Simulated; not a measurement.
# A breaking trace: apex to apex contact, between Ag (111) faces with pyramids, part 7 of 7

Aim: conductance and force as the electrodes are drawn apart.

The experiment to be reproduced. At 4.2 K the conductance histogram of silver contacts is dominated by one sharp peak at 1 G0 (Thijssen et al., Phys. Rev. Lett. (2006), arXiv:cond-mat/0509376).

DFT PBE, plane waves, PAW; relaxation of a junction, electrodes held but for their tips (the session's first sound run).

So far, conductance of the junction (G₀): step 3 (transmission between the leads, displacement 0 Å) 0.965; step 9 (displacement 0.9 Å) 0.842; step 11 (displacement 1.2 Å) 0.553; step 13 (displacement 1.5 Å) 0.325; step 15 (displacement 1.9 Å) 0.165.

**18. Transmission between the leads, displacement 2.4 Å**

This step: DFT PBE, plane waves, PAW; transmission of a junction between electrodes.

The transmission is computed for this geometry in the same way.

The input, input.yaml:

```yaml
crystal:
  lattice:
    - [8.8034794258, 0.0, 0.0]
    - [4.4017397129, 7.6240368244, 0.0]
    - [0.0, 0.0, 26.2696358756]
  atoms:
    - { symbol: Ag, position: [0.722222222, 0.722222222, -2.0e-10] }
    - { symbol: Ag, position: [0.722222222, 0.055555556, -2.0e-10] }
    - { symbol: Ag, position: [0.722222222, 0.388888889, -2.0e-10] }
    - { symbol: Ag, position: [0.055555556, 0.722222222, -2.0e-10] }
    - { symbol: Ag, position: [0.0555555557, 0.0555555557, -2.0e-10] }
    - { symbol: Ag, position: [0.0555555557, 0.3888888887, -2.0e-10] }
    - { symbol: Ag, position: [0.388888889, 0.722222222, -2.0e-10] }
    - { symbol: Ag, position: [0.3888888887, 0.0555555557, -2.0e-10] }
    - { symbol: Ag, position: [0.388888889, 0.388888889, -2.0e-10] }
    - { symbol: Ag, position: [0.8333333333, 0.8333333333, 0.0912081013] }
    - { symbol: Ag, position: [0.833333333, 0.166666667, 0.0912081013] }
    - { symbol: Ag, position: [0.833333333, 0.5, 0.0912081013] }
    - { symbol: Ag, position: [0.166666667, 0.833333333, 0.0912081013] }
    - { symbol: Ag, position: [0.1666666667, 0.1666666667, 0.0912081013] }
    - { symbol: Ag, position: [0.166666667, 0.5, 0.0912081013] }
    - { symbol: Ag, position: [0.5, 0.833333333, 0.0912081013] }
    - { symbol: Ag, position: [0.5, 0.166666667, 0.0912081013] }
    - { symbol: Ag, position: [0.5, 0.5, 0.0912081013] }
    - { symbol: Ag, position: [0.9444444443, 0.9444444443, 0.1824162028] }
    - { symbol: Ag, position: [0.944444444, 0.277777778, 0.1824162028] }
    - { symbol: Ag, position: [0.9444444443, 0.6111111113, 0.1824162028] }
    - { symbol: Ag, position: [0.277777778, 0.944444444, 0.1824162028] }
    - { symbol: Ag, position: [0.277777778, 0.277777778, 0.1824162028] }
    - { symbol: Ag, position: [0.277777778, 0.611111111, 0.1824162028] }
    - { symbol: Ag, position: [0.6111111113, 0.9444444443, 0.1824162028] }
    - { symbol: Ag, position: [0.611111111, 0.277777778, 0.1824162028] }
    - { symbol: Ag, position: [0.611111111, 0.611111111, 0.1824162028] }
    - { symbol: Ag, position: [0.3898415493, 0.3898415493, 0.2685124645] }
    - { symbol: Ag, position: [0.7203169015, 0.3898415493, 0.2685124645] }
    - { symbol: Ag, position: [0.3898415493, 0.7203169015, 0.2685124645] }
    - { symbol: Ag, position: [0.5, 0.5, 0.3524284487] }
    - { symbol: Ag, position: [0.5, 0.5, 0.55636345] }
    - { symbol: Ag, position: [0.6101584507, 0.6101584507, 0.6402794342] }
    - { symbol: Ag, position: [0.2796830985, 0.6101584507, 0.6402794342] }
    - { symbol: Ag, position: [0.6101584507, 0.2796830985, 0.6402794342] }
    - { symbol: Ag, position: [0.388888889, 0.388888889, 0.7263756958] }
    - { symbol: Ag, position: [0.388888889, 0.722222222, 0.7263756958] }
    - { symbol: Ag, position: [0.3888888887, 0.0555555557, 0.7263756958] }
    - { symbol: Ag, position: [0.722222222, 0.388888889, 0.7263756958] }
    - { symbol: Ag, position: [0.722222222, 0.722222222, 0.7263756958] }
    - { symbol: Ag, position: [0.722222222, 0.055555556, 0.7263756958] }
    - { symbol: Ag, position: [0.0555555557, 0.3888888887, 0.7263756958] }
    - { symbol: Ag, position: [0.055555556, 0.722222222, 0.7263756958] }
    - { symbol: Ag, position: [0.0555555557, 0.0555555557, 0.7263756958] }
    - { symbol: Ag, position: [0.5, 0.5, 0.8175837973] }
    - { symbol: Ag, position: [0.5, 0.833333333, 0.8175837973] }
    - { symbol: Ag, position: [0.5, 0.166666667, 0.8175837973] }
    - { symbol: Ag, position: [0.833333333, 0.5, 0.8175837973] }
    - { symbol: Ag, position: [0.8333333333, 0.8333333333, 0.8175837973] }
    - { symbol: Ag, position: [0.833333333, 0.166666667, 0.8175837973] }
    - { symbol: Ag, position: [0.166666667, 0.5, 0.8175837973] }
    - { symbol: Ag, position: [0.166666667, 0.833333333, 0.8175837973] }
    - { symbol: Ag, position: [0.1666666667, 0.1666666667, 0.8175837973] }
    - { symbol: Ag, position: [0.611111111, 0.611111111, 0.9087918988] }
    - { symbol: Ag, position: [0.6111111113, 0.9444444443, 0.9087918988] }
    - { symbol: Ag, position: [0.611111111, 0.277777778, 0.9087918988] }
    - { symbol: Ag, position: [0.9444444443, 0.6111111113, 0.9087918988] }
    - { symbol: Ag, position: [0.9444444443, 0.9444444443, 0.9087918988] }
    - { symbol: Ag, position: [0.944444444, 0.277777778, 0.9087918988] }
    - { symbol: Ag, position: [0.277777778, 0.611111111, 0.9087918988] }
    - { symbol: Ag, position: [0.277777778, 0.944444444, 0.9087918988] }
    - { symbol: Ag, position: [0.277777778, 0.277777778, 0.9087918988] }
kpoints:
  mp_grid: { grid: [4, 4, 1] }
scf:
  occupations: { method: fermi_dirac, width: 0.1 }
hamiltonian:
  xc: pbe
output:
  transmission:
    leads: [[53, 0]]
    e_range: [-0.42, 0.42]
    de: 0.035
    kmesh: [4, 4]
  write_potential: true
  write_density: true
  volumetric_format: npy
```

Run with:

```sh
$ dft run input.yaml --threads 16 --pin off --max-ram 61440MiB --backend cuda --events-out ev --progress --plain --runs-dir out --max-vram 78GiB
```

Numbers of over 12 decimals in the logs are rounded to 6 here.

Log:

```text
[...]
Crystal: 62 atoms, lattice volume = 1763.167 Å³
Basis set: ecut = 420 eV, 34485 PW (Γ)
Bands: 707, of which v1, the nominal top of the filled ones, is band 589 counted from 1 (588 counted from 0)
Symmetry: 12 space group operations
[...]
k-points: 4 of 16
[...]
transmission: 132 of 132 steps passed
[...]
SCF converged after 9 iterations
[...]
--- Transmission ---
  basis      : 583 plane waves across, 33 finite elements along
  points     : 4, standing for a mesh of 4 x 4
  on the GPU : 4 of these points
[...]
filled         : 19.9 meV over the level at which it is neutral
    channels       : 7.687500e0 a spin
[...]
junction   : crystal 0 to crystal 0, -0.50 to 23.37 Å
    transmission   : 6.264356e-2 a spin
[...]
resistance     : 1.3645e-1 Ω µm² beyond half of each lead's own
```

Wall time 43 s (1 × NVIDIA GB200 with 16 threads of Arm Neoverse V2, shared host); peak memory 5.8 GiB; 5.4 min of CPU time.

Table of transmission, one spin by energy, zero at the Fermi level:

```tsv
energy (eV)	transmission, one spin
-0.420	0.0312
-0.350	0.0380
-0.280	0.0466
-0.245	0.0983
-0.210	0.0458
-0.175	0.0451
-0.105	0.0512
-0.035	0.0588
0.000	0.0626
0.035	0.0670
0.105	0.0759
0.175	0.0844
0.210	0.0875
0.280	0.0527
0.350	0.0547
0.420	0.0590
```

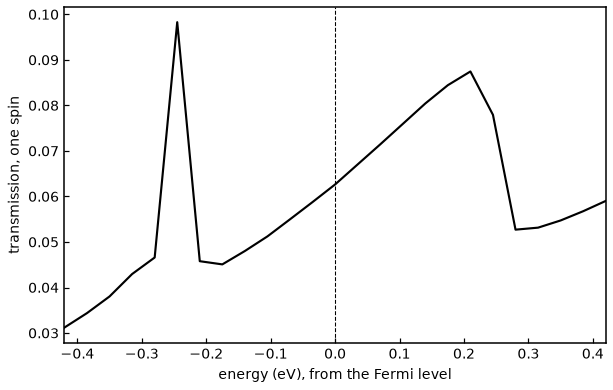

Transmission, one spin against energy.

The conductance is 0.0630 G₀. The conductance is 0.38 times that of the last run that gave one. The lead's Hamiltonian steps by 26.1 meV, which the program calls too much for a lead. The largest term of the program's error estimate is 78 %, from the k-mesh.

**19. The series together**

Times are for 1 × NVIDIA GB200 with 16 threads of Arm Neoverse V2, shared host. The runs compared:

```tsv
no.	displacement (Å)	conductance at 300 K (G₀)	time	memory (GiB)
1	0	0.9647	46 s	6.2
2	0.3	0.9515	47 s	5.9
3	0.6	0.9401	54 s	5.7
4	0.9	0.8415	48 s	6.1
5	1.2	0.5525	42 s	6.1
6	1.5	0.3249	42 s	6.0
7	1.9	0.1649	41 s	6.0
8	2.4	0.06297	43 s	5.8
```

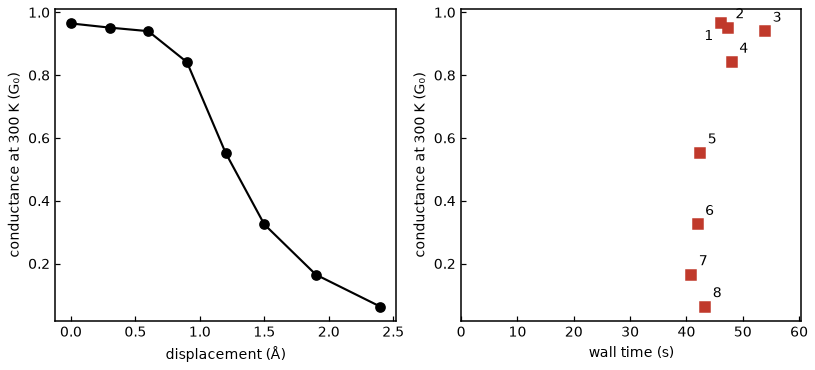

The series as plots; the last panel sets the first result against cost, with the runs numbered as in the table.

The runs together. Transmission against energy, zero at the Fermi level:

```tsv
energy (eV)	0	0.3	0.9	1.2	1.9	2.4
-0.420	0.955	0.946	0.716	0.383	0.0899	0.0312
-0.350	0.963	0.957	0.741	0.428	0.107	0.0380
-0.315	0.959	0.953	0.770	0.453	0.120	0.0430
-0.210	0.934	0.929	0.769	0.454	0.140	0.0458
-0.105	0.951	0.954	0.82	0.493	0.138	0.0512
-0.070	0.995	0.992	0.824	0.52	0.147	0.0550
0.000	0.962	0.948	0.842	0.553	0.164	0.0626
0.105	0.944	0.939	0.865	0.599	0.193	0.0759
0.210	0.911	0.917	0.886	0.641	0.217	0.0875
0.280	0.953	0.962	0.711	0.441	0.133	0.0527
0.315	0.935	0.865	0.647	0.422	0.133	0.0532
0.420	0.821	0.770	0.626	0.429	0.144	0.0590
```

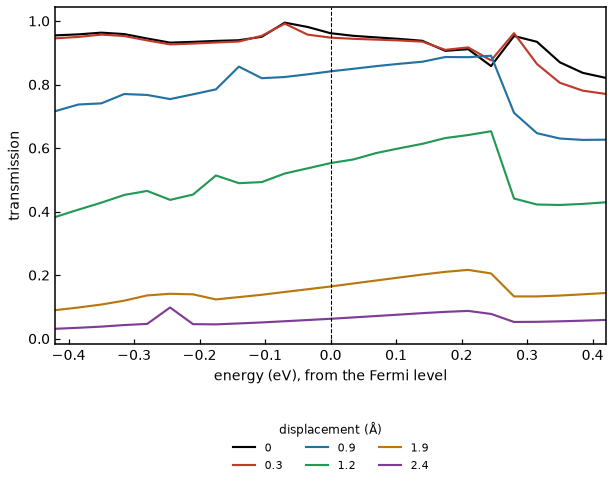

Transmission, plotted against energy.

**20. Outcome**

```json
{
 "conductance at 0 Å": "0.965 G₀",
 "conductance at 0.3 Å": "0.951 G₀",
 "conductance at 0.6 Å": "0.940 G₀",
 "conductance at 0.9 Å": "0.842 G₀",
 "conductance at 1.2 Å": "0.553 G₀",
 "conductance at 1.5 Å": "0.325 G₀",
 "conductance at 1.9 Å": "0.165 G₀",
 "conductance at 2.4 Å": "0.0630 G₀",
 "largest mean force between two steps, from the relaxed energies": "1.04 nN",
 "conductance of the contact, histogram peak, measured": "1 G₀ (Thijssen et al., Phys. Rev. Lett. (2006), arXiv:cond-mat/0509376)"
}
```

The computed conductance ahead of the peak force of 0.94 G₀ stands against 1 G₀ measured, 0.94 times the nearest measured value. One ideal geometry is set against a histogram over many junctions. Along the trace the conductance goes from 0.965 G₀ to 0.0630 G₀. The mean force, from the relaxations' energies at zero smearing, peaks at 1.04 nN between 0.6 and 0.9 Å and falls to 0.06 nN by the last step, so the contact gives way after its peak and the current then tunnels. Over the last step the conductance falls by a factor 2.6 while the apex atoms part by 0.54 Å, or 1.8 per Å; vacuum tunnelling through a barrier of 4 to 5 eV gives about 2 per Å. From the first step to the last, the distance that grows most is that between the two tip atoms, from 2.75 to 5.36 Å. Only 8 atoms are free, and every relaxation keeps 12 symmetry operations or more, which bars some slips and sideways moves. On the relaxations' thin mesh such forces are good to some tenths of a nN. Each step is relaxed from the one before without thermal motion; a real trace also samples thermal rearrangements. Transport is coherent and elastic here: the atoms are frozen, so scattering by vibrations plays no part. In 3 runs the program finds the step of the lead's Hamiltonian too large, so longer leads may change the transmission. One term of the program's error estimate for a conductance, of a junction or of the perfect wire, reaches 104 % in this session.

[Logs are printed without paths, hosts, clocks, repeated set-up lines and the standing remarks that a program may print on its own settings, such as how far it seeks lower states.]

[Hosts, paths, dates, database ids (printed as entryN), source tags and the programs' standing remarks are cut or masked in the printed files.]
